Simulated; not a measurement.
# F₂H₄O₂Si₂: a spread of methods and bases, part 2 of 2

Gaussian basis; the settings change from run to run. Earlier steps stand in the parts before.

### 7 B2GP-PLYP/6-31++G**

The input, in.yaml:

```yaml
crystal:
  periodic: [false, false, false]
  atoms:
    - {symbol: O, position_ang: [-1.909519, 0.651595, 1.316894]}
    - {symbol: Si, position_ang: [-0.326536, 0.579653, 1.025195]}
    - {symbol: F, position_ang: [0.304594, 2.027263, 0.956688]}
    - {symbol: F, position_ang: [0.435757, -0.150553, 2.201987]}
    - {symbol: O, position_ang: [-0.107487, -0.192003, -0.347882]}
    - {symbol: Si, position_ang: [0.784293, -0.865815, -1.548511]}
    - {symbol: H, position_ang: [-2.217290, 1.093271, 2.109017]}
    - {symbol: H, position_ang: [-0.151239, -1.364233, -2.582990]}
    - {symbol: H, position_ang: [1.687666, 0.157924, -2.128174]}
    - {symbol: H, position_ang: [1.582963, -1.988302, -0.999124]}
basis:
  gaussian: {orbitals: "6-31++G**"}
hamiltonian: {xc: {name: B2GP-PLYP}}
output: {forces: true}
```

On the command line:

```bash
$ dft run in.yaml --threads 4 --pin off --events-out ev --progress --plain --max-ram 10444MiB
```

Standard output (excerpt; [...] marks lines left out):

```text
Functional definition: B2GP-PLYP
  name "B2GP-PLYP"
  cite "Karton, Tarnopolsky, Lamère, Schatz & Martin, J. Phys. Chem. A 112, 12868 (2008) doi:10.1021/jp801805p"
  cite "Becke, Phys. Rev. A 38, 3098 (1988) doi:10.1103/PhysRevA.38.3098"
  cite "Lee, Yang & Parr, Phys. Rev. B 37, 785 (1988) doi:10.1103/PhysRevB.37.785"
[...]
1236 factors; integrals over basis functions are off by at most 7.7e-4 eV
[...]
mean field -25326.19931607 eV, -930.7206581511 hartree, gradient 4.3e-6 eV, S^2 0.000000; 0 other end points of the search recorded, 0 dependent functions left out
14 core orbitals not correlated: weight in the atoms' cores, before any rotation towards them, 1.000 or more for the frozen orbitals, at most 0.000 for the correlated occupied ones
reference -25326.19949583 eV, -930.7206647571 hartree; 19, 19 occupied and 113, 113 virtual orbitals, 1236 factors
[...]
Atom 0 at    -1.909519     0.651595     1.316894 Å, force    -0.560457     0.024758     0.100681 eV/Å
Atom 1 at    -0.326536     0.579653     1.025195 Å, force    -0.304915    -0.190422    -0.304363 eV/Å
Atom 2 at     0.304594     2.027263     0.956688 Å, force     0.366197     0.852963    -0.010617 eV/Å
Atom 3 at     0.435757    -0.150553     2.201987 Å, force     0.442732    -0.405149     0.707031 eV/Å
Atom 4 at    -0.107487    -0.192003    -0.347882 Å, force    -0.174472    -0.011200    -0.016370 eV/Å
Atom 5 at     0.784293    -0.865815    -1.548511 Å, force     0.422835    -0.394382    -0.706577 eV/Å
Atom 6 at    -2.217290     1.093271     2.109017 Å, force    -0.104524     0.042970     0.084387 eV/Å
Atom 7 at    -0.151239    -1.364233    -2.582990 Å, force     0.122383     0.064150     0.133727 eV/Å
Atom 8 at     1.687666     0.157924    -2.128174 Å, force    -0.111710    -0.129807     0.078825 eV/Å
Atom 9 at     1.582963    -1.988302    -0.999124 Å, force    -0.098070     0.146120    -0.066725 eV/Å
Dipole moment:    -0.103751    -0.014790    -0.009322 e Å
```

It took 4.7 s on 4 threads of INTEL XEON PLATINUM 8581C at 2.10GHz, shared host.

Largest force 0.928 eV/Å, dipole 0.51 D.

### 8 PBEsol/ANO-RCC-VTZP

This run has charge +1, multiplicity 2, D3(BJ) dispersion.

Changes to in.yaml since step 7:

```diff
@@ -14,4 +14,6 @@
 basis:
-  gaussian: {orbitals: "6-31++G**"}
-hamiltonian: {xc: {name: B2GP-PLYP}}
+  gaussian: {orbitals: ANO-RCC-VTZP}
+total_charge: 1
+magnetization: {spin_polarized: true, initial_magnetization: 1}
+hamiltonian: {xc: {name: PBEsol}, dispersion: d3bj}
 output: {forces: true}
```

Launched as before.

Standard output (excerpt; [...] marks lines left out):

```text
Functional definition: PBEsol
  name "PBEsol"
  cite "Perdew et al., Phys. Rev. Lett. 100, 136406 (2008) doi:10.1103/PhysRevLett.100.136406"
  cite "Perdew, Burke & Ernzerhof, Phys. Rev. Lett. 77, 3865 (1996) doi:10.1103/PhysRevLett.77.3865"
  parent pbesol
[...]
1776 factors; their error is unknown
[...]
mean field -25314.42008520 eV, -930.2877794009 hartree, gradient 2.7e-6 eV, S^2 0.752624; 6 other end points of the search recorded, 0 dependent functions left out
[...]
reference -25314.42015116 eV, -930.2877818249 hartree; 33, 32 occupied and 211, 212 virtual orbitals, 1776 factors
Total energy: -25314.50415421 eV, -930.2908688798 hartree
Relativity: scalar
Atom 0 at    -1.909519     0.651595     1.316894 Å, force    -0.472203    -0.550700    -0.850461 eV/Å
Atom 1 at    -0.326536     0.579653     1.025195 Å, force     1.073637     1.238430     1.830280 eV/Å
Atom 2 at     0.304594     2.027263     0.956688 Å, force    -0.144727    -0.011473    -0.293210 eV/Å
Atom 3 at     0.435757    -0.150553     2.201987 Å, force    -0.112387    -0.299059    -0.159723 eV/Å
Atom 4 at    -0.107487    -0.192003    -0.347882 Å, force     0.222331    -0.746978    -0.905964 eV/Å
Atom 5 at     0.784293    -0.865815    -1.548511 Å, force    -1.411565     0.202257    -1.200089 eV/Å
Atom 6 at    -2.217290     1.093271     2.109017 Å, force    -0.488349     0.489037     0.867579 eV/Å
Atom 7 at    -0.151239    -1.364233    -2.582990 Å, force    -0.089251    -0.198988     0.049988 eV/Å
Atom 8 at     1.687666     0.157924    -2.128174 Å, force     0.732395     0.428909     0.135524 eV/Å
Atom 9 at     1.582963    -1.988302    -0.999124 Å, force     0.690119    -0.551437     0.526076 eV/Å
Dipole moment:     0.073753    -0.474941    -0.693578 e Å
```

Wall time 31 s (4 threads of INTEL XEON PLATINUM 8581C at 2.10GHz, shared host); peak memory 1.4 GiB.

Largest force 2.457 eV/Å, ⟨S²⟩ 0.753.

### 9 SPW92/def2-SVPD

Set apart from the defaults: density fitting with cc-pVTZ-jkfit, the search for lower states set to light.

Changes to in.yaml since step 8:

```diff
@@ -14,6 +14,5 @@
 basis:
-  gaussian: {orbitals: ANO-RCC-VTZP}
-total_charge: 1
-magnetization: {spin_polarized: true, initial_magnetization: 1}
-hamiltonian: {xc: {name: PBEsol}, dispersion: d3bj}
+  gaussian: {orbitals: def2-SVPD, fitting: {mean_field: cc-pVTZ-jkfit}}
+hamiltonian: {xc: {name: SPW92}}
+scf: {lower_state_search: light}
 output: {forces: true}
```

Same command.

Standard output (excerpt; [...] marks lines left out):

```text
Functional definition: SPW92
  name "SPW92"
  cite "Dirac, Proc. Camb. Phil. Soc. 26, 376 (1930) doi:10.1017/S0305004100016108"
  cite "Slater, Phys. Rev. 81, 385 (1951) doi:10.1103/PhysRev.81.385"
  cite "Perdew & Wang, Phys. Rev. B 45, 13244 (1992) doi:10.1103/PhysRevB.45.13244"
[...]
678 factors; integrals over basis functions are off by at most 2.3e-1 eV
[...]
mean field -25216.32992861 eV, -926.6830326340 hartree, gradient 6.6e-5 eV, S^2 0.000000; 0 other end points of the search recorded, 0 dependent functions left out
[...]
reference -25216.32998224 eV, -926.6830346051 hartree; 33, 33 occupied and 139, 139 virtual orbitals, 678 factors
Total energy: -25216.32998224 eV, -926.6830346051 hartree
Atom 0 at    -1.909519     0.651595     1.316894 Å, force    -0.353080    -0.262565    -0.417058 eV/Å
Atom 1 at    -0.326536     0.579653     1.025195 Å, force    -0.543227    -0.249797    -0.378070 eV/Å
Atom 2 at     0.304594     2.027263     0.956688 Å, force     0.503681     1.110510    -0.031013 eV/Å
Atom 3 at     0.435757    -0.150553     2.201987 Å, force     0.602391    -0.539686     0.912553 eV/Å
Atom 4 at    -0.107487    -0.192003    -0.347882 Å, force    -0.391579     0.012225     0.028262 eV/Å
Atom 5 at     0.784293    -0.865815    -1.548511 Å, force     0.362539    -0.280611    -0.505734 eV/Å
Atom 6 at    -2.217290     1.093271     2.109017 Å, force    -0.324863     0.321397     0.587941 eV/Å
Atom 7 at    -0.151239    -1.364233    -2.582990 Å, force    -0.225417    -0.106801    -0.222775 eV/Å
Atom 8 at     1.687666     0.157924    -2.128174 Å, force     0.196811     0.247977    -0.119122 eV/Å
Atom 9 at     1.582963    -1.988302    -0.999124 Å, force     0.172745    -0.252650     0.145016 eV/Å
Dipole moment:    -0.124970    -0.021601    -0.019434 e Å
```

Wall time 0.7 s (4 threads of INTEL XEON PLATINUM 8581C at 2.10GHz, shared host).

Largest force 1.220 eV/Å, dipole 0.62 D.

### 10 r2SCAN0/6-31G*

Set apart from the defaults: D4 dispersion, high accuracy.

Changes to in.yaml since step 9:

```diff
@@ -14,5 +14,4 @@
 basis:
-  gaussian: {orbitals: def2-SVPD, fitting: {mean_field: cc-pVTZ-jkfit}}
-hamiltonian: {xc: {name: SPW92}}
-scf: {lower_state_search: light}
-output: {forces: true}
+  gaussian: {orbitals: "6-31G*"}
+hamiltonian: {xc: {name: r2SCAN0}, dispersion: d4}
+accuracy: high
```

The command is unchanged.

Standard output (excerpt; [...] marks lines left out):

```text
Functional definition: r2SCAN0
  name "r2SCAN0"
  cite "Bursch, Neugebauer, Ehlert & Grimme, J. Chem. Phys. 156, 134105 (2022) doi:10.1063/5.0086040"
  cite "Furness, Kaplan, Ning, Perdew & Sun, J. Phys. Chem. Lett. 11, 8208 (2020) doi:10.1021/acs.jpclett.0c02405"
  cite "Furness, Kaplan, Ning, Perdew & Sun, J. Phys. Chem. Lett. 11, 9248 (2020) doi:10.1021/acs.jpclett.0c03077"
  parent r2scan
[...]
2273 factors; integrals over basis functions are off by at most 5.7e-9 eV
[...]
mean field -25347.06199362 eV, -931.4873474099 hartree, gradient 4.9e-8 eV, S^2 0.000000; 0 other end points of the search recorded, 0 dependent functions left out
reference -25347.06199442 eV, -931.4873474392 hartree; 33, 33 occupied and 73, 73 virtual orbitals, 2273 factors
Total energy: -25347.12913898 eV, -931.4898149563 hartree
```

Wall time 4.3 s (4 threads of INTEL XEON PLATINUM 8581C at 2.10GHz, shared host).

### 11 All runs side by side

| level | charge | multiplicity | geometry | functions | energy (eV) | time |
| --- | --- | --- | --- | --- | --- | --- |
| r2SCAN/def2-mTZVPP | 1 | 2 | relaxed, point charge | 170 | -25338.201 | 24 s |
| r2SCANh/6-31G | 0 | 1 | shaken | 70 | -25336.756 | 1.5 s |
| r2SCAN0/def2-mTZVP | 0 | 3 | scaled | 142 | -25344.867 | 15 s |
| wB97M-V/6-31G | 0 | 1 | relaxed | 70 | -25344.270 | 16 s |
| r2SCAN50/x2c-TZVPPall | 0 | 1 | relaxed | 264 | -25393.202 | 4 s |
| B2GP-PLYP/6-31++G** | 0 | 1 | relaxed | 146 | -25336.313 | 4.7 s |
| PBEsol/ANO-RCC-VTZP | 1 | 2 | relaxed | 244 | -25314.504 | 31 s |
| SPW92/def2-SVPD | 0 | 1 | relaxed | 172 | -25216.330 | 0.7 s |
| r2SCAN0/6-31G* | 0 | 1 | relaxed | 106 | -25347.129 | 4.3 s |

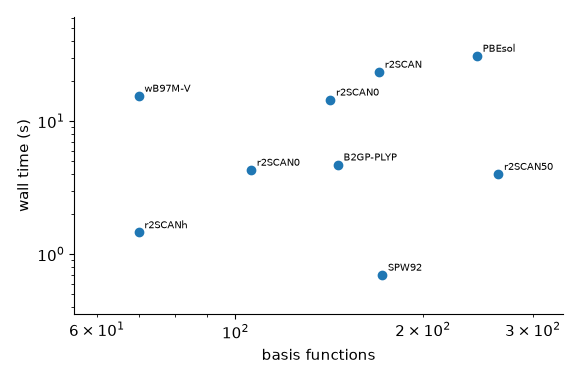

Wall time against the number of basis functions (shared host).

### 12 What came out

What follows sums up all 2 parts.

| quantity | value |
| --- | --- |
| runs | 9 |
| quickest | SPW92/def2-SVPD, 0.7 s |
| slowest | PBEsol/ANO-RCC-VTZP, 31 s |
| spread of total energies, same state and geometry | 176.9 eV |
| dipole, same state and geometry | 0.35 to 0.63 D |

What this shows: Run time spans a factor of 44, from SPW92/def2-SVPD to PBEsol/ANO-RCC-VTZP. The jobs differ in tasks and options as well as level. The totals spread over 177 eV; they can't be compared across methods or bases. Some of these runs are scalar-relativistic and others not, which shifts the totals of all-electron atoms past neon by several eV an atom and more; core potentials, where a basis has them, take the core out of the total altogether. At the PBE0-D4/def2-TZVP geometry and in the same state, the sound runs without point charges leave forces up to 3.54 eV/Å (wB97M-V/6-31G), against 12.4 eV/Å where the atoms were moved. At that geometry and state the dipole changes by 80 % between the lowest and highest value.

Hardware for the timed runs behind this: 4 threads of Intel Xeon Platinum 8581C. The machines were shared, and the program was a development build.
